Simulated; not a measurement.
## G0W0 on several functionals: HgS (Cinnabar)

One-shot GW is not self-consistent; how far does the start matter for HgS (Cinnabar)?

Program: an electronic-structure code. Level of theory: G0W0 on several functionals, plane waves, PAW. Results are calculated unless marked as measured.

In doubt: masses and optical values from hybrid runs of this build are listed as unsure (steps 3, 4), which bears on the screening that GW takes from such a start.

## 1. The structure

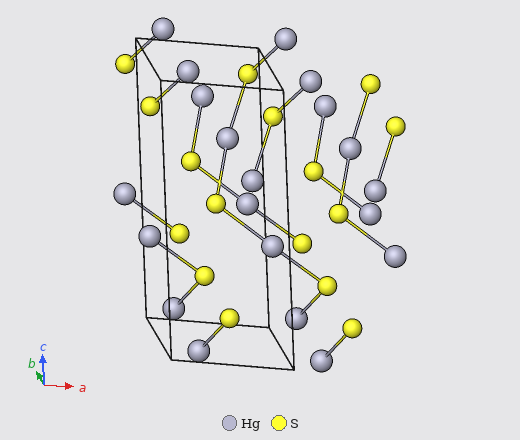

Start, viewed slightly off an axis; mercury light grey, sulfur yellow. 2×2×1 cells are drawn. Some periodic images of atoms are drawn too.

The cell and positions come from the Crystallography Open Database and are kept as given unless a step says otherwise. Spin-orbit coupling is left out unless a step names it. The default PAW set here is soft_2. Its files were made with PBE.

## 2. G0W0 on PBE

Now the one-shot GW correction: screening in the RPA, then the self-energy of the levels asked for.

This step: G0W0 on PBE, plane waves, PAW.

File input.yaml:

```yaml
crystal:
  lattice:
    - [4.145, 0.0, 0.0]
    - [-2.0725, 3.5896752987, 0.0]
    - [0.0, 0.0, 9.496]
  atoms:
    - { symbol: Hg, position: [0.7198, 0.0, 0.6666666667] }
    - { symbol: Hg, position: [0.0, 0.7198, 0.3333333333] }
    - { symbol: Hg, position: [0.2802, 0.2802, 0.0] }
    - { symbol: S, position: [0.4889, 0.0, 0.1666666667] }
    - { symbol: S, position: [0.0, 0.4889, 0.8333333333] }
    - { symbol: S, position: [0.5111, 0.5111, 0.5] }
kpoints:
  mp_grid: { grid: [6, 6, 2] }
hamiltonian:
  xc: pbe
scf:
  occupations: { method: fixed }
gw:
  n_empty_bands: 421
  ecut_chi: 120
  qp_bands: [v2, c2]
  qp_kpoints: band_edges
  screening: { model: contour_deformation }
```

Started as:

```sh
dft run input.yaml --threads 3 --pin off --max-ram 92160MiB --backend cuda --events-out ev --progress --plain --runs-dir out --devices 1 --max-vram 13GiB  # rebuilt from the run's record
```

Numbers of over 12 decimals in the logs are rounded to 6 here.

What it wrote:

```text
GPUs: using 1 of 1 available (devices: 1).
Engine: dft, x86_64-unknown-linux-gnu
Pseudopotentials: kind: paw
Pseudopotential: Hg, paw, valence charge 20, recommended cutoff 420 eV (normal), Hg.paw
Pseudopotential: S, paw, valence charge 6, recommended cutoff 420 eV (normal), S.paw
Functional definition: PBE
  parameter kappa = 0.804
  parameter beta = 0.066725
  exchange = pbe_x(kappa = kappa, mu = beta*pi^2/3)
  correlation = pbe_c(beta = beta)
device memory: the entry about to start is reckoned to put 2.1 GiB on a device that reports 58.8 GiB free (of which the cap on the GPU budget leaves the run 13.0 GiB)
GPU FFT provider: cuFFT
GPU libraries: cuBLAS 13.8.2, cuFFT 12.4.0, cuSOLVER 12.3.4
Crystal: 6 atoms, lattice volume = 141.293 Å³
Basis set: ecut = 420 eV, 2683 PW (Γ)
Bands: 47, of which v1, the nominal top of the filled ones, is band 39 counted from 1 (38 counted from 0)
Symmetry: 6 space group operations
Space group: P3221 (ITA 154), of the structure as read, at distance tolerance 5.2e-5 Å
k-points: 14 of 72 (time reversal used)
Non-local potential: Hg, projectors of the file, l = 0: 3, l = 1: 2, l = 2: 2, l = 3: 1
Non-local potential: S, projectors of the file, l = 0: 2, l = 1: 2, l = 2: 2
PAW form: soft (Blöchl's): semilocal exchange-correlation on the pseudo side does not see the compensation charge
PAW one-centre angular grid: Hg, 590 points (default); XC on 64 Gauss nodes
PAW one-centre angular grid: S, 110 points (default); XC on 64 Gauss nodes
Initial density: superposition of atomic densities (neutral atoms: chi_scale 0, normalization atom), corrected by the library's trained network
Initial wavefunctions: pseudopotential atomic-orbital guess
GPU buffer pool allocated for 57600 grid points (all kernels)
GPU transforms: local potential and band sums: pruned to the plane-wave sphere, on 27×27×64
Functional: x = pbe(κ = 0.804, μ = 0.219515), c = pbe(β = 0.066725)
SCF iter   1: F=—  HF=-44147.267623 eV  |F-HF|=—  |Δ(HF+E_count)|=         —  Δρ=1.48e-3  dr2=2.17e-3  ethr=1.77e-3  ⟨swp⟩=5.2  Hψ=2259  notcnv=0  defer=80
preconditioner: auto → Resta (q_TF=auto, 2.471 Å⁻¹)  ε∞=5.9  [insulator: Δε(μ)=1.446 eV  Ē_g=10.319 eV  n_scr=36 (ndim 8)  ℏωp=23.0 eV  f_vac=0.026  ε∞_Penn≈5.9]
SCF iter   2: F=—  HF=-44147.268455 eV  |F-HF|=—  |Δ(HF+E_count)|=   8.32e-4  Δρ=7.46e-4  dr2=4.47e-4  ethr=2.78e-6  ⟨swp⟩=2.2  Hψ=1226  notcnv=0  defer=81
SCF iter   3: F=—  HF=-44147.268752 eV  |F-HF|=—  |Δ(HF+E_count)|=   2.97e-4  Δρ=1.62e-4  dr2=3.12e-5  ethr=5.73e-7  ⟨swp⟩=2.0  Hψ=1016  notcnv=0  defer=81
SCF iter   4: F=—  HF=-44147.268769 eV  |F-HF|=—  |Δ(HF+E_count)|=   1.69e-5  Δρ=3.64e-5  dr2=2.02e-6  ethr=4.00e-8  ⟨swp⟩=2.0  Hψ=993  notcnv=0  defer=63
SCF iter   5: F=—  HF=-44147.268770 eV  |F-HF|=—  |Δ(HF+E_count)|=   1.19e-6  Δρ=1.13e-5  dr2=2.10e-7  ethr=2.58e-9  ⟨swp⟩=2.4  Hψ=973  notcnv=0  defer=65
SCF iter   6: F=-44147.268770 eV  HF=-44147.268770 eV  |F-HF|=1.22e-8  |Δ(HF+E_count)|=   1.15e-7  Δρ=3.28e-6  dr2=1.77e-8  ethr=1.28e-10  ⟨swp⟩=9.6  Hψ=2406  notcnv=0
SCF 1 converged in 6 iterations: F = -44147.268770 eV  dr2 = 1.77e-8
  greatest PAW one-centre occupation: 1.000 electrons in one spin orbital (limit 2), on the Hg atom at site 2 (counted from 0), in its partial waves of l = 0
device memory: the entry about to start is reckoned to put 2.6 GiB on a device that reports 58.7 GiB free (of which the cap on the GPU budget leaves the run 13.0 GiB)
NSCF: frozen V_eff on 14 k-points
the band table was solved once the SCF had ended and its energy, with any forces and stress, was formed, with the checks that follow a solve (2490 applications of the Hamiltonian). They found nothing against the state; the energy, forces and stress were not computed again (output.eigenvalues in the input reference)
device memory: the entry about to start is reckoned to put 6.5 GiB on a device that reports 53.9 GiB free (of which the cap on the GPU budget leaves the run 13.0 GiB)
NSCF: frozen V_eff on 14 k-points
G₀W₀ screening: q 1/14
[... further progress lines ...]
SCF converged after 6 iterations
Free energy (F): -44147.268770 eV
Harris-Foulkes:  -44147.268770 eV  (|F-HF|=1.22e-8)
Internal energy: -44147.268770 eV  (E = F + TS)
E sigma→0 (E₀):  -44147.268770 eV
Fermi energy:    8.896247 eV
--- Per-component energies (eV) ---
  E_band       = -1423.330214
  E_kinetic    = 2130.991884
  E_local      = -9767.180725  (includes V_loc(G=0)·N_el)
  E_nonlocal   = 303.546440
  E_hartree    = 4147.630843
  E_xc         = -952.221126
  E_vxc        = -1048.668345  (∫ρ·V_xc dr)
  E_paw        = -31633.418946  (= ΣΔE_a)
  E_vpaw       = -1337.276386  (= ΣTr[D̂ρ^β])
  E_aug_tail   = 0.002792  (compensation charges beyond the density's cutoff)
  E_ewald      = -8376.619933
  E_smearing   = -0.000000  (= −TS)
  E_closure    = 0.000000  (closes the sum)
  Σ components = -44147.268770   (vs F -44147.268770, Δ=0.00e0)
--- Band table (eV; the first three rows and the last of 14) ---
  k-point 0: bands = [... 35 lower, 7.5245, 8.5769, 8.8962, 8.8962, 10.3439, 12.2862, 12.2862, 13.8297, ... 4 higher]
  k-point 1: bands = [... 35 lower, 7.6170, 8.8240, 8.8924, 8.8924, 11.2644, 11.2644, 11.9394, 13.7470, ... 4 higher]
  k-point 2: bands = [... 35 lower, 7.8145, 8.1465, 8.5328, 8.7850, 10.8532, 12.4508, 12.7858, 13.1972, ... 4 higher]
  k-point 13: bands = [... 35 lower, 6.8923, 6.9642, 6.9642, 8.3446, 11.6700, 12.3247, 12.3247, 13.8640, ... 4 higher]
--- G₀W₀: contour deformation, 7 samples at zero and on the imaginary axis and 1 off it, 72 q-points, 421 empty bands' worth ---
  eigenvalues of the whole cell's RPA ε∞ on this k-mesh (on a slab, of 1 + 4πα/V) = 7.3013, 7.3013, 9.5473; static W/v taken at q = 0 is 0.122234
  gw.qp_kpoints: band_edges: 13 of 14 stored k-points solved, in 1 pass; an edge of the gap read off the rows below is read off those points alone
    valence top: of the k-points left out ik 13 came nearest to being solved in a further pass, in band 39 (counted from 1, as in the quasiparticle table): it holds the edge there only if its correction is more favourable than any solved in that band by at least 0.552 eV; those differ by 0.051 eV
    conduction bottom: of the k-points left out ik 13 came nearest to being solved in a further pass, in band 40 (counted from 1, as in the quasiparticle table): it holds the edge there only if its correction is more favourable than any solved in that band by at least 1.300 eV; those differ by 0.139 eV
    ik  band        ε_KS         Σx   Σc(E_QP)       V_xc       Z   E_QP_lin       E_QP  E_QP is
     0    38      8.8962   -20.6559     2.2851   -17.8501  0.7459     8.3709     8.3756  root
     0    39      8.8962   -20.6559     2.2851   -17.8501  0.7459     8.3709     8.3756  root
     0    40     10.3439   -15.3534    -2.7702   -18.3800  0.7750    10.6008    10.6002  root
     0    41     12.2862    -9.8380    -3.8236   -13.8613  0.7828    12.4864    12.4858  root
     1    38      8.8924   -20.9159     2.2930   -18.0933  0.7469     8.3580     8.3628  root
     1    39      8.8924   -20.9159     2.2930   -18.0933  0.7469     8.3580     8.3628  root
     1    40     11.2644   -13.4965    -3.5236   -17.3633  0.7713    11.6092    11.6076  root
     1    41     11.2644   -13.4965    -3.5236   -17.3633  0.7713    11.6092    11.6076  root
     2    38      8.5328   -20.2767     2.4196   -17.3102  0.7418     7.9800     7.9859  root
     2    39      8.7850   -20.2840     2.2464   -17.5081  0.7461     8.2505     8.2554  root
     2    40     10.8532   -13.3498    -3.3542   -17.0000  0.7748    11.1502    11.1492  root
     2    41     12.4508   -11.6679    -4.1940   -16.2952  0.7590    12.8877    12.8841  root
     3    38      8.4414   -19.7761     2.4783   -16.7474  0.7374     7.8847     7.8910  root
     3    39      8.8215   -20.8684     2.2522   -18.0864  0.7489     8.2870     8.2918  root
     3    40     11.5596   -13.0112    -3.7322   -17.1123  0.7691    11.9305    11.9285  root
     3    41     11.6764   -12.8866    -3.7374   -16.9810  0.7669    12.0352    12.0333  root
     4    38      8.2773   -20.5522     2.4650   -17.5241  0.7422     7.7077     7.7142  root
     4    39      8.4926   -19.8679     2.2995   -17.0131  0.7442     7.9314     7.9374  root
     4    40     11.2462   -11.6868    -3.5874   -15.5983  0.7767    11.5716    11.5702  root
     4    41     11.9609   -11.3844    -3.9313   -15.6495  0.7699    12.2966    12.2947  root
     5    38      8.1213   -19.3666     2.4906   -16.3144  0.7355     7.5524     7.5597  root
     5    39      8.4506   -20.3695     2.3282   -17.4822  0.7459     7.8854     7.8915  root
     5    40     11.1861   -12.0867    -3.6008   -16.0162  0.7780    11.5162    11.5148  root
     5    41     11.7053   -10.9662    -3.8015   -15.0969  0.7743    12.0361    12.0345  root
[...]
11    38      7.8508   -19.8449     2.4854   -16.7789  0.7385     7.2623     7.2702  root
    11    39      8.4112   -20.0713     2.2540   -17.2602  0.7474     7.8482     7.8541  root
    11    40     11.3641   -11.1542    -3.7036   -15.1715  0.7786    11.6791    11.6778  root
    11    41     11.7580   -11.4664    -3.7842   -15.6076  0.7703    12.1170    12.1150  root
    12    38      8.1071   -20.1181     2.3241   -17.2394  0.7446     7.5464     7.5526  root
    12    39      8.1071   -20.1181     2.3241   -17.2394  0.7446     7.5464     7.5526  root
    12    40     11.3863   -10.5170    -3.8129   -14.6247  0.7860    11.6822    11.6811  root
    12    41     11.7091   -10.4553    -3.8843   -14.6674  0.7765    12.0385    12.0369  root
```

Wall time 41 s (1 × NVIDIA H100 80GB HBM3 (shared by 6 runs) with 3 threads of AMD EPYC 7R13 (Zen 3), shared host); peak memory 1.8 GiB.

Reading the cycles: dr2 is the Hartree energy of the density residual (eV), the measure of convergence; HF is the Harris–Foulkes estimate of the energy, which meets the free energy F at convergence.

This step gave:

```
bands summed                                 : 460
RPA ε∞ on this mesh (eigenvalues)            : 7.301, 7.301, 9.547
plane waves in the screening matrix          : 425
q-points in the mesh                         : 72
G0W0 gap on the mesh                         : 2.225 eV
k of the valence top                         : 0, 0, 0
k of the conduction bottom                   : 0, 0, 0
starting gap on the mesh                     : 1.448 eV
Z at the valence top                         : 0.7459
Z at the conduction bottom                   : 0.7750
least direct G0W0 gap on the computed points : 2.225 eV
```

The gap on the mesh goes from 1.45 eV to 2.22 eV, a correction of +0.78 eV. Between the two edge states, bare exchange in place of the xc potential would open the gap by 5.83 eV, and correlation takes back 5.06 eV.

## 3. G0W0 on HSE06

The same correction from a different start measures what one shot leaves open.

This step: G0W0 on HSE06, plane waves, PAW.

Edit input.yaml of step 2 so:

```diff
@@ -15,3 +15,3 @@
 hamiltonian:
-  xc: pbe
+  xc: hse06
 scf:
```

What it wrote:

```text
GPUs: using 1 of 1 available (devices: 1).
[...]
davidson cushion auto → on  (no smearing: the cushion is to keep the highest requested band from converging to the state above it; pin scf.eigensolver.cushion to override)
[...]
GPU FFT provider: cuFFT
GPU libraries: cuBLAS 13.8.2, cuFFT 12.4.0, cuSOLVER 12.3.4
Crystal: 6 atoms, lattice volume = 141.293 Å³
Basis set: ecut = 420 eV, 2683 PW (Γ)
Bands: 47, of which v1, the nominal top of the filled ones, is band 39 counted from 1 (38 counted from 0)
Symmetry: 6 space group operations
[...]
k-points: 14 of 72 (time reversal used)
[...]
GPU buffer pool allocated for 57600 grid points (all kernels)
[...]
SCF iter   1: F=—  HF=-44147.266919 eV  |F-HF|=—  |Δ(HF+E_count)|=         —  Δρ=2.39e-3  dr2=5.50e-3  ethr=1.77e-3  ⟨swp⟩=8.8  Hψ=2996  notcnv=0
[...]
SCF iter   3: F=-44147.266842 eV  HF=-44147.266721 eV  |F-HF|=1.21e-4  |Δ(HF+E_count)|=   5.37e-5  Δρ=4.46e-4  dr2=9.98e-5  ethr=1.16e-6  ⟨swp⟩=3.0  Hψ=1842  notcnv=0
SCF 1 stopped early in 3 iterations: F = -44147.266842 eV  dr2 = 9.98e-5
[...]
GPU FFT provider: cuFFT
GPU libraries: cuBLAS 13.8.2, cuFFT 12.4.0, cuSOLVER 12.3.4
[...]
GPU buffer pool allocated for 57600 grid points (all kernels)
[...]
Free energy (F): -44158.940278 eV
Frozen-core exchange: fock
[...]
Internal energy: -44158.940278 eV  (E = F + TS)
E sigma→0 (E₀):  -44158.940278 eV
Fermi energy:    8.254464 eV
[...]
--- Band table (eV; the first three rows and the last of 14) ---
  k-point 0: bands = [... 35 lower, 7.0770, 7.8744, 8.2545, 8.2545, 10.5599, 12.6222, 12.6222]
  k-point 1: bands = [... 35 lower, 6.9584, 8.1907, 8.2468, 8.2468, 11.6284, 11.6284, 12.1892]
  k-point 2: bands = [... 35 lower, 7.1725, 7.4406, 7.8550, 8.1506, 11.1828, 12.9636, 13.2084]
  k-point 13: bands = [... 35 lower, 6.1462, 6.1632, 6.1632, 7.7272, 12.0437, 12.8253, 12.8253]
  guard bands above this table: 5 of the run's 47 bands. The solve was not asked for them (output.publish_guard_bands: true or output.eigenvalues: true publishes all)
[...]
0    38      8.2545   -20.5575     2.0867   -18.3535  0.7782     8.1370     8.1372  root
     0    39      8.2545   -20.5575     2.0867   -18.3535  0.7782     8.1370     8.1372  root
     0    40     10.5599   -14.2679    -3.0066   -17.5221  0.8067    10.8080    10.8075  root
     0    41     12.6222    -9.0066    -3.6951   -12.7650  0.8137    12.6856    12.6855  root
     1    38      8.2468   -20.8070     2.0766   -18.6115  0.7794     8.1277     8.1279  root
     1    39      8.2468   -20.8070     2.0766   -18.6115  0.7794     8.1277     8.1279  root
     1    40     11.6284   -12.8394    -3.5115   -16.5764  0.8021    11.8543    11.8538  root
     1    41     11.6284   -12.8394    -3.5115   -16.5764  0.8021    11.8543    11.8538  root
[...]
12    38      7.4368   -20.0445     2.1160   -17.7920  0.7775     7.3001     7.3004  root
    12    39      7.4368   -20.0445     2.1160   -17.7920  0.7775     7.3001     7.3004  root
    12    40     11.7841    -9.9237    -3.7486   -13.8261  0.8141    11.9381    11.9378  root
    12    41     12.1202    -9.8879    -3.7865   -13.8483  0.8070    12.2944    12.2940  root
```

Elapsed: 80 s, on 1 × NVIDIA H100 80GB HBM3 (shared by 6 runs) with 3 threads; peak memory 2.3 GiB.

Numbers from this step:

```yaml
bands_summed: 460
rpa_eps_infinity_on_this_mesh_eigenvalues: 5.618, 5.618, 6.909
plane_waves_in_the_screening_matrix: 425
q_points_in_the_mesh: 72
g0w0_gap_on_the_mesh: 2.670 eV
k_of_the_valence_top: 0, 0, 0
k_of_the_conduction_bottom: 0, 0, 0
starting_gap_on_the_mesh: 2.305 eV
z_at_the_valence_top: 0.7782
z_at_the_conduction_bottom: 0.8067
least_direct_g0w0_gap_on_the_computed_points: 2.670 eV
```

Against the run with 6×6×2 mesh, 421 empty bands, screening to 120 eV on PBE, the gap moves by +0.45 eV, while the start moved by +0.86 eV.

## 4. G0W0 on PBE0

This step: G0W0 on PBE0, plane waves, PAW.

Edit input.yaml of step 3 so:

```diff
@@ -15,3 +15,3 @@
 hamiltonian:
-  xc: hse06
+  xc: pbe0
 scf:
```

What it wrote:

```text
GPUs: using 1 of 1 available (devices: 1).
[...]
GPU FFT provider: cuFFT
GPU libraries: cuBLAS 13.8.2, cuFFT 12.4.0, cuSOLVER 12.3.4
Crystal: 6 atoms, lattice volume = 141.293 Å³
Basis set: ecut = 420 eV, 2683 PW (Γ)
Bands: 47, of which v1, the nominal top of the filled ones, is band 39 counted from 1 (38 counted from 0)
Symmetry: 6 space group operations
[...]
k-points: 14 of 72 (time reversal used)
[...]
1    40     11.9629   -12.8033    -3.4359   -16.2222  0.8152    11.9460    11.9460  root
     1    41     11.9629   -12.8033    -3.4359   -16.2222  0.8152    11.9460    11.9460  root
[...]
12    38      7.0738   -20.0672     2.0153   -18.1693  0.7928     7.1910     7.1912  root
    12    39      7.0738   -20.0672     2.0153   -18.1693  0.7928     7.1910     7.1912  root
    12    40     12.1216    -9.8695    -3.6658   -13.4433  0.8265    12.0297    12.0296  root
    12    41     12.4701    -9.8339    -3.6962   -13.4518  0.8201    12.3919    12.3918  root
[key lines of the parts left out:]
Free energy (F): -44150.790226 eV
Fermi energy:    7.891524 eV
```

Run time: 79 s. Hardware: 1 × NVIDIA H100 80GB HBM3 (shared by 6 runs) with 3 threads; peak memory 2.3 GiB; 1.8 min of CPU time.

Numbers from this step:

- bands summed: 460
- RPA ε∞ on this mesh (eigenvalues): 5.104, 5.104, 6.153
- plane waves in the screening matrix: 425
- G0W0 gap on the mesh: 2.846 eV
- k of the valence top: 0, 0, 0
- k of the conduction bottom: 0, 0, 0
- starting gap on the mesh: 2.970 eV
- least direct G0W0 gap on the computed points: 2.846 eV

Against the run with 6×6×2 mesh, 421 empty bands, screening to 120 eV on HSE06, the gap moves by +0.18 eV, while the start moved by +0.66 eV.

## 5. The starts together

All on the 6×6×2 mesh with 421 empty bands and screening to 120 eV. Times are wall times on 1 × NVIDIA H100 80GB HBM3 (shared by 6 runs) with 3 threads of AMD EPYC 7R13 (Zen 3), shared host, good to a factor of about two.

| start | starting gap (eV) | shift (eV) | G0W0 gap (eV) | RPA ε∞ (harmonic mean) | Z (valence, conduction) | time |
| --- | --- | --- | --- | --- | --- | --- |
| PBE | 1.45 | +0.78 | 2.22 | 7.92 | 0.75, 0.78 | 41 s |
| HSE06 | 2.31 | +0.36 | 2.67 | 5.99 | 0.78, 0.81 | 80 s |
| PBE0 | 2.97 | −0.12 | 2.85 | 5.41 | 0.79, 0.82 | 79 s |

The parts of the quasiparticle energy at the two band edges (eV; QP = start + Σx + Σc − Vxc):

| run | edge | start | Σx | Σc | Vxc | Z | QP |
| --- | --- | --- | --- | --- | --- | --- | --- |
| PBE | valence top | 8.90 | -20.66 | 2.29 | -17.85 | 0.75 | 8.38 |
| PBE | conduction bottom | 10.34 | -15.35 | -2.77 | -18.38 | 0.78 | 10.60 |
| HSE06 | valence top | 8.25 | -20.56 | 2.09 | -18.35 | 0.78 | 8.14 |
| HSE06 | conduction bottom | 10.56 | -14.27 | -3.01 | -17.52 | 0.81 | 10.81 |
| PBE0 | valence top | 7.89 | -20.57 | 1.99 | -18.73 | 0.79 | 8.04 |
| PBE0 | conduction bottom | 10.86 | -14.17 | -2.98 | -17.17 | 0.82 | 10.88 |

For a hybrid start, Vxc holds its share of exact exchange.

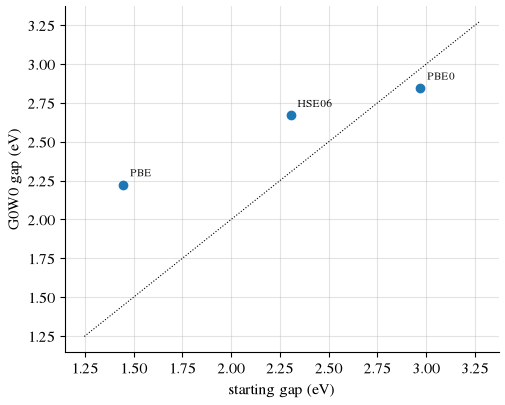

G0W0 gap against starting gap; on the dotted line the correction would vanish.

## 6. Outcome

```yaml
g0w0_pbe: 2.22 eV (start 1.45 eV)
g0w0_hse06: 2.67 eV (start 2.31 eV)
g0w0_pbe0: 2.85 eV (start 2.97 eV)
known_limits: not at the basis limit; no spin-orbit coupling
```

**Reading.** The starting gaps span 1.52 eV and the G0W0 gaps 0.62 eV. Between PBE and PBE0, 0.62 eV of the 1.52 eV survives, 41 %. PBE0 screens less than PBE (ε∞ 5.41 against 7.92). Of the 0.62 eV by which its G0W0 gap is higher, the correlation part gives +0.09 eV, and exchange with the one-particle terms, which follow the orbitals, +0.54 eV. On PBE0 the correction is negative: that start lies above its own G0W0 value. The smallest correction, −0.12 eV, is on PBE0, the start nearest to reproducing itself. Bands and cutoff are finite, so the gap is not at the basis limit. The miss can reach some tenths of an eV and take either sign; the mesh is an error of its own. The program warns that the mesh is coarse for exact exchange, which bears on the hybrid start's gap. The many-body steps are scalar-relativistic: spin-orbit coupling is not in them.

[Paths, hosts, dates, memory and timing lines, banners, echoed tables and standing remarks are left out of the program output.]

[Logs are printed without paths, hosts, clocks, repeated set-up lines and the standing remarks that a program may print on its own settings, such as how far it seeks lower states.]

[Runs of the session that timed out or met a known fault of the program may be left out.]

[Cells called generated may have been cut or substituted from an entry of the Crystallography Open Database or the Materials Project.]

[Hosts, paths, dates, database ids (printed as entryN), source tags and the programs' standing remarks are cut or masked in the printed files.]
